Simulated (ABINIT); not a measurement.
Positron calculation, with input and output: BiAu3 (part 1 of 2)

System: BiAu3 (Pm-3m, 4 atoms in the cell).
Method: Kohn-Sham DFT of a periodic cell, PBE, JTH PAW PBE v2.0, no spin polarisation (ABINIT 10.8.3).

The structure was made by swapping elements on the sites of another compound; it need not be a known phase.

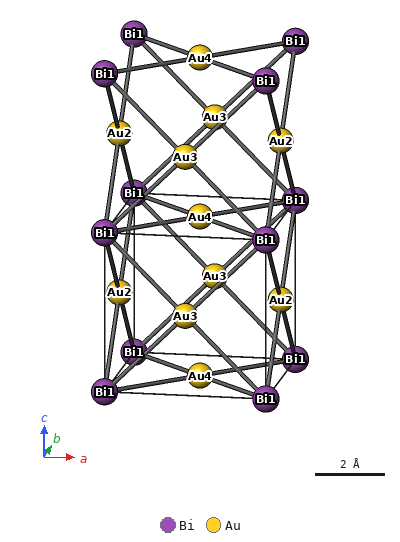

Fig. 1: The structure (ball-and-stick view of the cell of the calculation, repeated 1 × 1 × 2, seen slightly off an axis; atoms are numbered from 1 in the order of the input). An atom can appear more than once, as a periodic image.

### Input
```
ndtset 2

pp_dirpath "./"
pseudos "Bi.GGA_PBE-JTH.xml, Au.GGA_PBE-JTH.xml"

acell 9.0309766587 9.0309766587 9.0309766587
rprim
     1.0000000000     0.0000000000     0.0000000000
     0.0000000000     1.0000000000     0.0000000000
     0.0000000000     0.0000000000     1.0000000000
ntypat 2
znucl 83 79
natom 4
typat 1 2 2 2
xred
            0.0            0.0            0.0
            0.0            1/2            1/2
            1/2            0.0            1/2
            1/2            1/2            0.0

ecut 517.016339 eV
pawecutdg 38.0

ixc 11

nstep 80
nline 2

iomode 3
prteig 0
prtebands 0
prtwf 0

kptopt1 1
ngkpt1 4 4 4
nshiftk1 1
shiftk1 0.0 0.0 0.0
nband1 29
occopt1 3
tsmear1 0.2 eV
tolvrs1 1.0e-10
prtden1 1

positron2 1
ixcpositron2 31
getden2 1
kptopt2 0
nkpt2 1
kpt2 0.0 0.0 0.0
nband2 1
occopt2 2
occ2 1.0
posocc2 1.0
toldfe2 1.0e-7
nline2 10
nnsclo2 2
optforces2 0
optstress2 0
prtden2 0
```

Machine: 1 thread of Arm Neoverse V1, 112 GiB of memory available, shared host.

Command:
```bash
abinit run.abi > log 2>&1
```

### Log
```
.Version 10.8.3 of ABINIT
 DATASET    1 : space group Pm -3 m (#221); Bravais cP (primitive cubic)
================================================================================
 Values of the parameters that define the memory need for DATASET  1.
     intxc =       0    ionmov =       0      iscf =      17    lmnmax =      18
     lnmax =       6     mgfft =      36  mpssoang =       3    mqgrid =    3001
     natom =       4  nloc_mem =       2    nspden =       1   nspinor =       1
    nsppol =       1      nsym =      48    n1xccc =       1    ntypat =       2
    occopt =       3   xclevel =       2
       mpw =        2920          nfft =       46656          nkpt =          10
 PAW method is used; the additional fine FFT grid is defined by:
   mgfftf=        54    nfftf =    157464
================================================================================
================================================================================

 DATASET    2 : space group Pm -3 m (#221); Bravais cP (primitive cubic)
================================================================================
 Values of the parameters that define the memory need for DATASET  2.
     intxc =       0    ionmov =       0      iscf =      17    lmnmax =      18
     lnmax =       6     mgfft =      36  mpssoang =       3    mqgrid =    3001
     natom =       4  nloc_mem =       2    nspden =       1   nspinor =       1
    nsppol =       1      nsym =      48    n1xccc =       1    ntypat =       2
    occopt =       2   xclevel =       2
       mpw =        1473          nfft =       46656          nkpt =           1
 PAW method is used; the additional fine FFT grid is defined by:
   mgfftf=        54    nfftf =    157464
================================================================================
================================================================================

--------------------------------------------------------------------------------
------------- Echo of variables that govern the present computation ------------
--------------------------------------------------------------------------------
 -outvars: echo values of preprocessed input variables --------
            acell      9.0309766587E+00  9.0309766587E+00  9.0309766587E+00 Bohr
              amu      2.08980370E+02  1.96966540E+02
             ecut      1.90000000E+01 Hartree
           getden1          0
           getden2          1
              ixc          11
      ixcpositron1          1
      ixcpositron2         31
           jdtset        1    2
           kptopt1          1
           kptopt2          0
         kptrlatt        4    0    0      0    4    0      0    0    4
          kptrlen1     3.61239066E+01
          kptrlen2     3.00000000E+01
            natom           4
            nband1         29
            nband2          1
           ndtset           2
            ngfft          36      36      36
          ngfftdg          54      54      54
             nkpt1         10
             nkpt2          1
            nline1          2
            nline2         10
           nnsclo1          0
           nnsclo2          2
            nstep          80
             nsym          48
           ntypat           2
           occopt1          3
           occopt2          2
        optforces1          2
        optforces2          0
        optstress1          1
        optstress2          0
        pawecutdg      3.80000000E+01 Hartree
         positron1          0
         positron2          1
           prtden1          1
           prtden2          0
        prtebands           0
           prteig           0
            prtwf           0
           shiftk1     0.00000000E+00  0.00000000E+00  0.00000000E+00
           shiftk2     5.00000000E-01  5.00000000E-01  5.00000000E-01
          spgroup         221
           toldfe1     0.00000000E+00 Hartree
           toldfe2     1.00000000E-07 Hartree
           tolvrs1     1.00000000E-10
           tolvrs2     0.00000000E+00
           tsmear1     7.34986444E-03 Hartree
           tsmear2     1.00000000E-02 Hartree
            typat      1  2  2  2
           useylm           1
           xangst      0.0000000000E+00  0.0000000000E+00  0.0000000000E+00
                       0.0000000000E+00  2.3894935184E+00  2.3894935184E+00
                       2.3894935184E+00  0.0000000000E+00  2.3894935184E+00
                       2.3894935184E+00  2.3894935184E+00  0.0000000000E+00
            xcart      0.0000000000E+00  0.0000000000E+00  0.0000000000E+00
                       0.0000000000E+00  4.5154883294E+00  4.5154883294E+00
                       4.5154883294E+00  0.0000000000E+00  4.5154883294E+00
                       4.5154883294E+00  4.5154883294E+00  0.0000000000E+00
             xred      0.0000000000E+00  0.0000000000E+00  0.0000000000E+00
                       0.0000000000E+00  5.0000000000E-01  5.0000000000E-01
                       5.0000000000E-01  0.0000000000E+00  5.0000000000E-01
                       5.0000000000E-01  5.0000000000E-01  0.0000000000E+00
            znucl       83.00000   79.00000

================================================================================

 chkinp: Checking input parameters for consistency, jdtset=   1.

 chkinp: Checking input parameters for consistency, jdtset=   2.

================================================================================
== DATASET  1 ==================================================================

--- !DatasetInfo
iteration_state: {dtset: 1, }
dimensions: {natom: 4, nkpt: 10, mband: 29, nsppol: 1, nspinor: 1, nspden: 1, mpw: 2920, }
cutoff_energies: {ecut:  19.0, pawecutdg:  38.0, }
electrons: {nelect:   4.80000000E+01, charge:   0.00000000E+00, occopt:   3.00000000E+00, tsmear:   7.34986444E-03, }
meta: {optdriver: 0, ionmov: 0, optcell: 0, iscf: 17, paral_kgb: 0, }
...

 Exchange-correlation functional for the present dataset will be:
  GGA: Perdew-Burke-Ernzerhof functional - ixc=11
  J.P.Perdew, K.Burke, M.Ernzerhof, PRL 77, 3865 (1996)

 Real(R)+Recip(G) space primitive vectors, cartesian coordinates (Bohr,Bohr^-1):
 R(1)=  9.0309767  0.0000000  0.0000000  G(1)=  0.1107300  0.0000000  0.0000000
 R(2)=  0.0000000  9.0309767  0.0000000  G(2)=  0.0000000  0.1107300  0.0000000
 R(3)=  0.0000000  0.0000000  9.0309767  G(3)=  0.0000000  0.0000000  0.1107300
 Unit cell volume ucvol=  7.3655327E+02 bohr^3
 Angles (23,13,12)=  9.00000000E+01  9.00000000E+01  9.00000000E+01 degrees

 Coarse grid specifications (used for wave-functions):

 getcut: wavevector=  0.0000  0.0000  0.0000  ngfft=  36  36  36
         ecut(hartree)=     19.000   => boxcut(ratio)=   2.03154

 Fine grid specifications (used for densities):

 getcut: wavevector=  0.0000  0.0000  0.0000  ngfft=  54  54  54
         ecut(hartree)=     38.000   => boxcut(ratio)=   2.15478

--- Pseudopotential description ------------------------------------------------
- pspini: atom type   1  psp file is ./Bi.GGA_PBE-JTH.xml
 Pseudopotential format is: paw10
 basis_size (lnmax)=  6 (lmn_size= 18), orbitals=   0   0   1   1   2   2
 Spheres core radius: rc_sph= 2.41230754
 Shapefunction is BESSEL type: shapef(r,l)=aa(1,l)*jl(q(1,l)*r)+aa(2,l)*jl(q(2,l)*r)
 Radius for shape functions =  2.20555141
 Compensation charge density is not taken into account in XC energy/potential

- pspini: atom type   2  psp file is ./Au.GGA_PBE-JTH.xml
 Pseudopotential format is: paw10
 basis_size (lnmax)=  6 (lmn_size= 18), orbitals=   0   0   1   1   2   2
 Spheres core radius: rc_sph= 2.50869560
 Shapefunction is SIN type: shapef(r)=[sin(pi*r/rshp)/(pi*r/rshp)]**2
 Radius for shape functions =  2.26305713
 Compensation charge density is not taken into account in XC energy/potential

   6.41125053E+03                                ecore*ucvol(ha*bohr**3)
--------------------------------------------------------------------------------

================================================================================

--- !BeginCycle
iteration_state: {dtset: 1, }
solver: {iscf: 17, nstep: 80, nline: 2, wfoptalg: 10, }
tolerances: {tolvrs: 1.00E-10, }
...

     iter   Etot(hartree)      deltaE(h)  residm     nres2
 ETOT  1  -170.74681425420    -1.707E+02 1.529E+01 8.244E+01
 ETOT  2  -174.40556939919    -3.659E+00 1.322E+00 2.647E+01
 ETOT  3  -174.39289872273     1.267E-02 6.592E-01 5.758E+00
 ETOT  4  -174.42512371254    -3.222E-02 7.298E-02 9.150E-01
 ETOT  5  -174.47810520735    -5.298E-02 1.008E-01 1.251E+00
 ETOT  6  -174.51494527487    -3.684E-02 2.718E-02 1.523E+00
 ETOT  7  -174.54615255410    -3.121E-02 1.948E-02 2.897E+00
 ETOT  8  -174.54588913098     2.634E-04 1.073E-02 1.077E+00
 ETOT  9  -174.55283620038    -6.947E-03 6.515E-03 5.432E-01
 ETOT 10  -174.56266390750    -9.828E-03 3.310E-03 1.050E+00
[... 43 further cycles ...]
 ETOT 54  -174.56842350492    -2.647E-09 8.734E-05 6.521E-08
 ETOT 55  -174.56842350695    -2.027E-09 8.309E-05 2.047E-07
 ETOT 56  -174.56842350802    -1.068E-09 7.818E-05 5.441E-08
 ETOT 57  -174.56842350897    -9.494E-10 7.436E-05 4.122E-08
 ETOT 58  -174.56842350962    -6.497E-10 6.989E-05 9.103E-09
 ETOT 59  -174.56842351019    -5.750E-10 6.643E-05 4.231E-08
 ETOT 60  -174.56842351052    -3.305E-10 6.237E-05 1.772E-08
 ETOT 61  -174.56842351079    -2.707E-10 5.927E-05 1.285E-08
 ETOT 62  -174.56842351100    -2.062E-10 5.559E-05 3.291E-09
 ETOT 63  -174.56842351113    -1.338E-10 5.281E-05 5.724E-11

 At SCF step   63       nres2   =  5.72E-11 < tolvrs=  1.00E-10 =>converged.

 Cartesian components of stress tensor (hartree/bohr^3)
  sigma(1 1)=  4.27186570E-04  sigma(3 2)=  0.00000000E+00
  sigma(2 2)=  4.27186570E-04  sigma(3 1)=  0.00000000E+00
  sigma(3 3)=  4.27186570E-04  sigma(2 1)=  0.00000000E+00

--- !ResultsGS
iteration_state: {dtset: 1, }
comment   : Summary of ground state results
lattice_vectors:
- [  9.0309767,   0.0000000,   0.0000000, ]
- [  0.0000000,   9.0309767,   0.0000000, ]
- [  0.0000000,   0.0000000,   9.0309767, ]
lattice_lengths: [   9.03098,    9.03098,    9.03098, ]
lattice_angles: [ 90.000,  90.000,  90.000, ] # degrees, (23, 13, 12)
lattice_volume:   7.3655327E+02
convergence: {deltae: -1.338E-10, res2:  5.724E-11, residm:  5.281E-05, diffor: null, }
etotal    :  -1.74568424E+02
entropy   :   0.00000000E+00
fermie    :   1.62262625E-01
cartesian_stress_tensor: # hartree/bohr^3
- [  4.27186570E-04,   0.00000000E+00,   0.00000000E+00, ]
- [  0.00000000E+00,   4.27186570E-04,   0.00000000E+00, ]
- [  0.00000000E+00,   0.00000000E+00,   4.27186570E-04, ]
pressure_GPa:  -1.2568E+01
xred      :
- [  0.0000E+00,   0.0000E+00,   0.0000E+00, Bi]
- [  0.0000E+00,   5.0000E-01,   5.0000E-01, Au]
- [  5.0000E-01,   0.0000E+00,   5.0000E-01, Au]
- [  5.0000E-01,   5.0000E-01,   0.0000E+00, Au]
cartesian_forces: # hartree/bohr
- [ -0.00000000E+00,  -0.00000000E+00,  -0.00000000E+00, ]
- [ -0.00000000E+00,  -0.00000000E+00,  -0.00000000E+00, ]
- [ -0.00000000E+00,  -0.00000000E+00,  -0.00000000E+00, ]
- [ -0.00000000E+00,  -0.00000000E+00,  -0.00000000E+00, ]
force_length_stats: {min:   0.00000000E+00, max:   0.00000000E+00, mean:   0.00000000E+00, }
...

 Integrated electronic density in atomic spheres:
 ------------------------------------------------
 Atom  Sphere_radius  Integrated_density
    1        2.41231         11.99080308
    2        2.50870          9.27810022
    3        2.50870          9.27810022
    4        2.50870          9.27810022

================================================================================

 ----iterations are completed or convergence reached----

 Mean square residual over all n,k,spin=   22.313E-08; max=  52.808E-06
 reduced coordinates (array xred) for    4 atoms
       0.000000000000      0.000000000000      0.000000000000
       0.000000000000      0.500000000000      0.500000000000
       0.500000000000      0.000000000000      0.500000000000
       0.500000000000      0.500000000000      0.000000000000
 rms dE/dt=  0.0000E+00; max dE/dt=  0.0000E+00; dE/dt below (all hartree)
    1       0.000000000000      0.000000000000      0.000000000000
    2       0.000000000000      0.000000000000      0.000000000000
    3       0.000000000000      0.000000000000      0.000000000000
    4       0.000000000000      0.000000000000      0.000000000000
```

Run time: the ABINIT run behind this (4 atoms in its input) needed 94 s of wall time on one thread of Arm Neoverse V1. The machine was shared with other jobs, which can slow a run.
